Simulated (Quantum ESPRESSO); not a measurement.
## HfO2 (Fm-3m): a volume series of phonon spectra

Wanted: mode Grüneisen parameters of HfO2 and a free-energy fit over volumes.

Calculated with Quantum ESPRESSO 7.5; DFT PBE+D3(BJ), scalar-relativistic, plane waves, GBRV ultrasoft pseudopotentials.

## Step 1: The structure

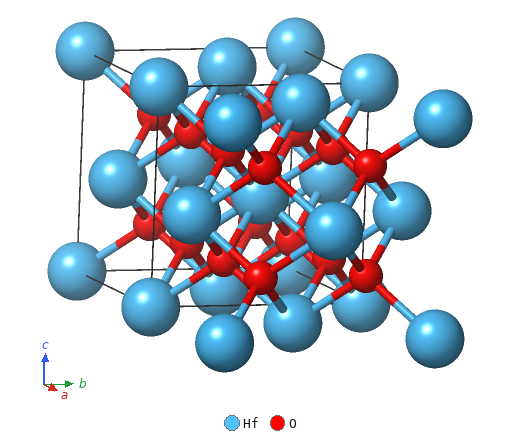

The starting structure, seen slightly off an axis (hafnium blue, oxygen red). 2×1×1 cells are drawn. This picture shows the conventional cell, with its axes. Some periodic images of atoms are drawn too.

## Step 2: Probe on a coarse mesh

Before spending time, one coarse run tells the gap and the pressure of the starting cell.

Contents of probe.in:

```
&control
   calculation = 'scf'
   prefix = 'x'
   outdir = './tmp'
   pseudo_dir = './pseudo'
   tprnfor = .true.
   tstress = .true.
   verbosity = 'high'
/
&system
   ibrav = 0
   nat = 3
   ntyp = 2
   ecutwfc = 45.0
   ecutrho = 270.0
   occupations = 'smearing'
   smearing = 'gaussian'
   degauss = 0.01
   vdw_corr = 'grimme-d3'
   dftd3_version = 4
   dftd3_threebody = .false.
/
&electrons
   conv_thr = 1.0d-07
   mixing_beta = 0.7
   electron_maxstep = 100
/
ATOMIC_SPECIES
 Hf    178.4900  Hf.upf
 O      15.9990  O.upf
CELL_PARAMETERS angstrom
     0.000000000    2.557500000    2.557500000
     2.557500000    0.000000000    2.557500000
     2.557500000    2.557500000    0.000000000
ATOMIC_POSITIONS crystal
 Hf     0.000000000   0.000000000   0.000000000
 O      0.250000000   0.250000000   0.250000000
 O      0.750000000   0.750000000   0.750000000
K_POINTS automatic
 6 6 6 0 0 0
```

Launch:

```
OMP_NUM_THREADS=1 mpirun -n 8 pw.x -nk 8 -in probe.in > probe.out
```

The log of the run:

```text
Program PWSCF v.7.5

     This program is part of the open-source Quantum ESPRESSO suite
     for quantum simulation of materials; please cite
         "P. Giannozzi et al., J. Phys.:Condens. Matter 21 395502 (2009);
         "P. Giannozzi et al., J. Phys.:Condens. Matter 29 465901 (2017);
         "P. Giannozzi et al., J. Chem. Phys. 152 154105 (2020);
     in publications or presentations arising from this work. More details at

     Message from routine setup:
     using ibrav=0 with symmetry is DISCOURAGED, use correct ibrav instead

     G-vector sticks info
     --------------------
     sticks:   dense  smooth     PW     G-vecs:    dense   smooth      PW
     Sum         859     583    187                16865     9257    1639

     Using Slab Decomposition

     bravais-lattice index     =            0
     lattice parameter (alat)  =       6.8349  a.u.
     unit-cell volume          =     225.7738 (a.u.)^3
     number of atoms/cell      =            3
     number of atomic types    =            2
     number of electrons       =        24.00
     number of Kohn-Sham states=           16
     kinetic-energy cutoff     =      45.0000  Ry
     charge density cutoff     =     270.0000  Ry
     scf convergence threshold =      1.0E-07
     mixing beta               =       0.7000
     number of iterations used =            8  plain     mixing
     Exchange-correlation= SLA  PW   PBE  PBE
                           (   1   4   3   4   0   0   0)

     celldm(1)=   6.834858  celldm(2)=   0.000000  celldm(3)=   0.000000
     celldm(4)=   0.000000  celldm(5)=   0.000000  celldm(6)=   0.000000

     crystal axes: (cart. coord. in units of alat)
               a(1) = (   0.000000   0.707107   0.707107 )
               a(2) = (   0.707107   0.000000   0.707107 )
               a(3) = (   0.707107   0.707107   0.000000 )

     reciprocal axes: (cart. coord. in units 2 pi/alat)
               b(1) = ( -0.707107  0.707107  0.707107 )
               b(2) = (  0.707107 -0.707107  0.707107 )
               b(3) = (  0.707107  0.707107 -0.707107 )

     PseudoPot. # 1 for Hf read from file:
     ./pseudo/Hf.upf
     Pseudo is Ultrasoft + core correction, Zval = 12.0
     Using radial grid of  921 points,  8 beta functions with:
                l(1) =   0
                l(2) =   0
                l(3) =   0
                l(4) =   1
                l(5) =   1
                l(6) =   2
                l(7) =   2
                l(8) =   3
     Q(r) pseudized with  6 coefficients,  rinner =    1.200   1.200   1.200
                                                       1.200   1.200   1.200
                                                       1.200

     PseudoPot. # 2 for O  read from file:
     ./pseudo/O.upf
     Pseudo is Ultrasoft + core correction, Zval =  6.0
     Using radial grid of  737 points,  5 beta functions with:
                l(1) =   0
                l(2) =   0
                l(3) =   1
                l(4) =   1
                l(5) =   2
     Q(r) pseudized with  8 coefficients,  rinner =    0.900   0.900   0.900
                                                       0.900   0.900

     atomic species   valence    mass     pseudopotential
     Hf               12.00   178.49000     Hf( 1.00)
     O                 6.00    15.99900     O ( 1.00)

     48 Sym. Ops., with inversion, found

                                    s                        frac. trans.

      isym =  1     identity

 cryst.   s( 1) = (     1          0          0      )
                  (     0          1          0      )
                  (     0          0          1      )

 cart.    s( 1) = (  1.0000000 -0.0000000  0.0000000 )
                  ( -0.0000000  1.0000000  0.0000000 )
                  ( -0.0000000  0.0000000  1.0000000 )

      isym =  2     180 deg rotation - cart. axis [0,0,1]

 cryst.   s( 2) = (     0          1         -1      )
                  (     1          0         -1      )
                  (     0          0         -1      )

 cart.    s( 2) = ( -1.0000000  0.0000000  0.0000000 )
                  (  0.0000000 -1.0000000  0.0000000 )
                  (  0.0000000 -0.0000000  1.0000000 )

      isym =  3     180 deg rotation - cart. axis [0,1,0]

 cryst.   s( 3) = (     0         -1          1      )
                  (     0         -1          0      )
                  (     1         -1          0      )

 cart.    s( 3) = ( -1.0000000 -0.0000000 -0.0000000 )
                  (  0.0000000  1.0000000 -0.0000000 )
                  (  0.0000000  0.0000000 -1.0000000 )

      isym =  4     180 deg rotation - cart. axis [1,0,0]

 cryst.   s( 4) = (    -1          0          0      )
                  (    -1          0          1      )
                  (    -1          1          0      )

 cart.    s( 4) = (  1.0000000  0.0000000 -0.0000000 )
                  ( -0.0000000 -1.0000000 -0.0000000 )
                  ( -0.0000000 -0.0000000 -1.0000000 )

      isym =  5     180 deg rotation - cart. axis [1,1,0]

 cryst.   s( 5) = (    -1          0          1      )
[...]
cart.    s( 5) = ( -0.0000000  1.0000000 -0.0000000 )
[...]
isym =  6     180 deg rotation - cart. axis [1,-1,0]

 cryst.   s( 6) = (     0         -1          0      )
[...]
cart.    s( 6) = (  0.0000000 -1.0000000 -0.0000000 )
[...]
isym =  7      90 deg rotation - cart. axis [0,0,-1]

 cryst.   s( 7) = (     0          1          0      )
[...]
cart.    s( 7) = (  0.0000000  1.0000000  0.0000000 )
[...]
isym =  8      90 deg rotation - cart. axis [0,0,1]

 cryst.   s( 8) = (     1          0         -1      )
[...]
cart.    s( 8) = ( -0.0000000 -1.0000000  0.0000000 )
[...]
isym =  9     180 deg rotation - cart. axis [1,0,1]

 cryst.   s( 9) = (    -1          1          0      )
[...]
cart.    s( 9) = (  0.0000000  0.0000000  1.0000000 )
[...]
isym = 10     180 deg rotation - cart. axis [-1,0,1]

 cryst.   s(10) = (     0          0         -1      )
[...]
cart.    s(10) = ( -0.0000000  0.0000000 -1.0000000 )
[...]
isym = 11      90 deg rotation - cart. axis [0,1,0]

 cryst.   s(11) = (     0          0          1      )
[...]
cart.    s(11) = ( -0.0000000 -0.0000000  1.0000000 )
[...]
isym = 12      90 deg rotation - cart. axis [0,-1,0]

[...]
1.0000   1.0000   1.0000   1.0000   1.0000   1.0000   1.0000   1.0000
     1.0000   1.0000   1.0000   1.0000   0.0000   0.0000   0.0000   0.0000

          k = 0.2357 0.0000-0.0000 (  1162 PWs)   bands (ev):

[...]
occupation numbers
[...]
k = 0.3536 0.1179-0.1179 (  1151 PWs)   bands (ev):

[...]
occupation numbers
[...]
k =-0.2357-0.4714 0.4714 (  1153 PWs)   bands (ev):

[...]
occupation numbers
[...]
k =-0.1179-0.3536 0.3536 (  1144 PWs)   bands (ev):

[...]
occupation numbers
[...]
k = 0.0000-0.2357 0.2357 (  1147 PWs)   bands (ev):

[...]
occupation numbers
[...]
k = 0.4714 0.0000-0.0000 (  1150 PWs)   bands (ev):

[...]
occupation numbers
[...]
k =-0.1179-0.5893 0.5893 (  1149 PWs)   bands (ev):

[...]
occupation numbers
[...]
k =-0.0000-0.4714 0.4714 (  1141 PWs)   bands (ev):

[...]
occupation numbers
[...]
k =-0.7071 0.0000 0.0000 (  1162 PWs)   bands (ev):

[...]
occupation numbers
[...]
k =-0.2357-0.4714 0.7071 (  1151 PWs)   bands (ev):

[...]
occupation numbers
[...]
k =-0.1179-0.3536 0.5893 (  1152 PWs)   bands (ev):

   -49.1796 -17.9803 -17.8874 -17.7652  -4.8177  -4.5631   7.1922   7.2341
     8.9825   9.6834  10.8219  11.2672  16.6341  17.0587  18.8899  19.4664

     occupation numbers
     1.0000   1.0000   1.0000   1.0000   1.0000   1.0000   1.0000   1.0000
     1.0000   1.0000   1.0000   1.0000   0.0000   0.0000   0.0000   0.0000

          k =-0.7071 0.2357 0.0000 (  1154 PWs)   bands (ev):

   -49.1786 -18.0145 -17.8655 -17.7902  -4.7330  -4.5619   6.3076   7.7302
     9.0581  10.0142  10.6391  11.8750  16.4371  17.2903  18.6623  19.3317

     occupation numbers
     1.0000   1.0000   1.0000   1.0000   1.0000   1.0000   1.0000   1.0000
     1.0000   1.0000   1.0000   1.0000   0.0000   0.0000   0.0000   0.0000

     the Fermi energy is    14.2691 ev

!    total energy              =    -224.08118378 Ry
     estimated scf accuracy    <       0.00000007 Ry
     smearing contrib. (-TS)   =      -0.00000000 Ry
     internal energy E=F+TS    =    -224.08118378 Ry

     The total energy is F=E-TS. E is the sum of the following terms:
     one-electron contribution =     -27.12981412 Ry
     hartree contribution      =      28.07460116 Ry
     xc contribution           =     -90.50788161 Ry
     ewald contribution        =    -134.46672623 Ry
     DFT-D3 Dispersion         =      -0.05136299 Ry

     convergence has been achieved in   8 iterations

     negative rho (up, down):  1.173E-01 0.000E+00

     Forces acting on atoms (cartesian axes, Ry/au):

     atom    1 type  1   force =     0.00000000   -0.00000000    0.00000000
     atom    2 type  2   force =     0.00000000   -0.00000000   -0.00000000
     atom    3 type  2   force =     0.00000000    0.00000000   -0.00000000
     The non-local contrib.  to forces
     atom    1 type  1   force =     0.00000000   -0.00000000   -0.00000000
     atom    2 type  2   force =     0.00000000   -0.00000000   -0.00000000
     atom    3 type  2   force =    -0.00000000    0.00000000    0.00000000
     The ionic contribution  to forces
     atom    1 type  1   force =    -0.00000000   -0.00000000   -0.00000000
     atom    2 type  2   force =    -0.00000000   -0.00000000   -0.00000000
     atom    3 type  2   force =     0.00000000    0.00000000   -0.00000000
     The local contribution  to forces
     atom    1 type  1   force =     0.00000000   -0.00000000   -0.00000000
     atom    2 type  2   force =     0.00000000    0.00000000    0.00000000
     atom    3 type  2   force =     0.00000000    0.00000000    0.00000000
     The core correction contribution to forces
     atom    1 type  1   force =    -0.00000000   -0.00000000    0.00000000
     atom    2 type  2   force =    -0.00000000   -0.00000000    0.00000000
     atom    3 type  2   force =    -0.00000000   -0.00000000    0.00000000
     The Hubbard contrib.    to forces
     atom    1 type  1   force =     0.00000000    0.00000000    0.00000000
     atom    2 type  2   force =     0.00000000    0.00000000    0.00000000
     atom    3 type  2   force =     0.00000000    0.00000000    0.00000000
     The SCF correction term to forces
     atom    1 type  1   force =     0.00000000   -0.00000000   -0.00000000
     atom    2 type  2   force =    -0.00000000   -0.00000000    0.00000000
     atom    3 type  2   force =     0.00000000   -0.00000000   -0.00000000

     DFT-D3 dispersion contribution to forces:
     atom    1 type  1   force =    -0.00000000    0.00000000    0.00000000
     atom    2 type  2   force =    -0.00000000   -0.00000000   -0.00000000
     atom    3 type  2   force =     0.00000000    0.00000000    0.00000000

     Total force =     0.000000     Total SCF correction =     0.000000

     DFT-D3 dispersion Force =     0.000000

     Computing stress (Cartesian axis) and pressure

     negative rho (up, down):  1.173E-01 0.000E+00
          total   stress  (Ry/bohr**3)                   (kbar)     P=      -80.99
  -0.00055055   0.00000000  -0.00000000          -80.99        0.00       -0.00
   0.00000000  -0.00055055  -0.00000000            0.00      -80.99       -0.00
  -0.00000000  -0.00000000  -0.00055055           -0.00       -0.00      -80.99

     kinetic stress (kbar)  28133.51      0.00     -0.00
                               -0.00  28133.51     -0.00
                               -0.00     -0.00  28133.51

     local   stress (kbar)  10942.75     -0.00      0.00
                               -0.00  10942.75      0.00
                                0.00      0.00  10942.75

     nonloc. stress (kbar)  -7843.10      0.00     -0.00
                                0.00  -7843.10     -0.00
                               -0.00     -0.00  -7843.10

     hartree stress (kbar)   6097.43      0.00      0.00
                                0.00   6097.43      0.00
                                0.00      0.00   6097.43

     exc-cor stress (kbar)  33973.15     -0.00      0.00
                               -0.00  33973.15      0.00
                                0.00      0.00  33973.15

     corecor stress (kbar) -42145.10     -0.00      0.00
                               -0.00 -42145.10      0.00
                                0.00      0.00 -42145.10

     ewald   stress (kbar) -29204.36      0.00      0.00
                                0.00 -29204.36      0.00
                                0.00      0.00 -29204.36

     hubbard stress (kbar)      0.00      0.00      0.00
                                0.00      0.00      0.00
[...]
DFT-D   stress (kbar)    -35.26      0.00      0.00
[...]
XDM     stress (kbar)      0.00      0.00      0.00
[...]
dft-nl  stress (kbar)      0.00      0.00      0.00
                                0.00      0.00      0.00
                                0.00      0.00      0.00

     TS-vdW  stress (kbar)      0.00      0.00      0.00
                                0.00      0.00      0.00
                                0.00      0.00      0.00

     MDB     stress (kbar)      0.00      0.00      0.00
                                0.00      0.00      0.00
                                0.00      0.00      0.00

     3D-RISM stress (kbar)      0.00      0.00      0.00
                                0.00      0.00      0.00
                                0.00      0.00      0.00

     Writing all to output data dir ./tmp/x.save/ :
     XML data file, charge density, pseudopotentials, collected wavefunctions

   JOB DONE.
```

It took 2.4 s on 8 MPI ranks of Arm Neoverse V1, shared host.

A gap read on the k-mesh alone can miss the band edges.

Numbers from this step:

* volume per atom: 11.15 Å³
* pressure: -8.099 GPa
* gap on the k-mesh: 3.769 eV

The start is under -8.1 GPa at this level and looks like an insulator or semiconductor on this mesh.

(Part 1 of 8 ends here.)

[Logs are printed without paths, hosts, clocks, repeated set-up lines and the standing remarks that a program may print on its own settings, such as how far it seeks lower states.]

[Hosts, paths, dates, database ids (printed as entryN), source tags and the programs' standing remarks are cut or masked in the printed files.]

[A step with changed settings may run another functional than the one named; its input shows which.]

[Pressures of single members of a volume series are the stress at the run's cutoff; with an incomplete basis they can lie off −dE/dV of the same runs, and they are not shown converged.]
